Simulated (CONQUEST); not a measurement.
System: TlSn, space group P4/mmm (No. 123).

Starting cell:
```
Tl Sn
1.0
     3.61473    0.00000    0.00000
     0.00000    3.61473    0.00000
     0.00000    0.00000    4.37500
Tl Sn
1 1
Direct
  0.00000 0.00000 0.00000
  0.50000 0.50000 0.50000
```

Method: DFT in numerical atomic orbitals with pseudopotentials, no spin polarisation; energies at scaled volumes of the given cell, shape and fractions fixed, counted from the fit's minimum, third-order Birch-Murnaghan fit (CONQUEST 1.3). Level: PBE.

```csv
setting,value
k mesh,7×7×6
occupations,Fermi–Dirac
smearing width,0.05 eV
potentials,PseudoDojo NC PBE
program settings,"basis DZP, grid points 36,36,48"
```

Describe the result: the energy and pressure against volume. The volume takes the values 26.87, 27.44, 28.01, 28.58, 29.15, 29.73, 30.30 Å³/atom.

A third-order Birch–Murnaghan fit gives V0 = 29.91 Å³/atom, B0 = 32.7 GPa and B′ = 6.4. The energy is 41.09 meV/atom at volume 26.87 Å³/atom and 0.59 meV/atom at 30.30 Å³/atom; the lowest computed point is at volume 29.73 Å³/atom (−0.11 meV/atom). The pressure falls from 4.83 GPa at volume 26.87 Å³/atom to −0.57 GPa at 30.30 Å³/atom, and changes sign near 29.87 Å³/atom.

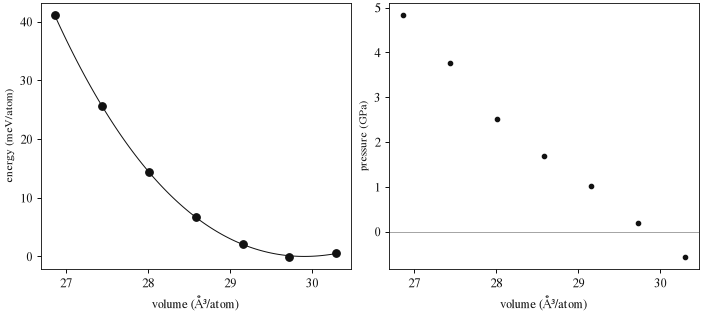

Note: spin-orbit coupling left out, heavy elements; shape and atomic fractions are frozen while scaling, which makes layered, chain and framework solids too stiff.

Run time: the PBE equation of state behind this took 7.2 min of wall time on one thread of Intel Xeon Platinum 8259CL (Skylake/Cascade Lake). The host was shared with other jobs, which can slow a run.
